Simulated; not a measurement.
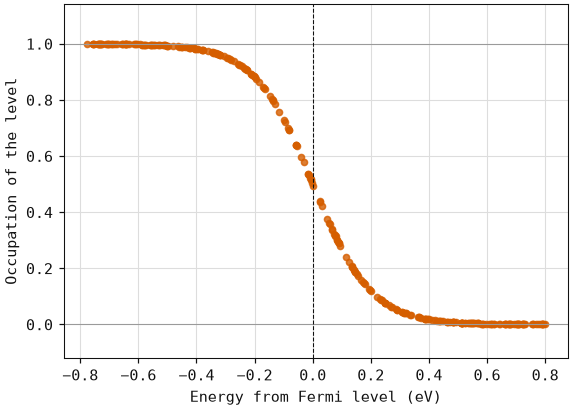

Occupations of the one-electron levels of the k mesh against their energy, from a run on Si, space group I4/mmm (No. 139), 1 atom in the cell, with the program.

Name the smearing function and its width.

Answer. Fermi-Dirac smearing with a width of 0.1 eV. The occupations stay between 0 and 1 and have long exponential tails; the slope at the Fermi level is 1/(4 × width).

The run behind this took 6.1 s of wall time on one thread of Intel Xeon Platinum 8259CL (Skylake/Cascade Lake). The host was shared with other jobs. The program was a development build.
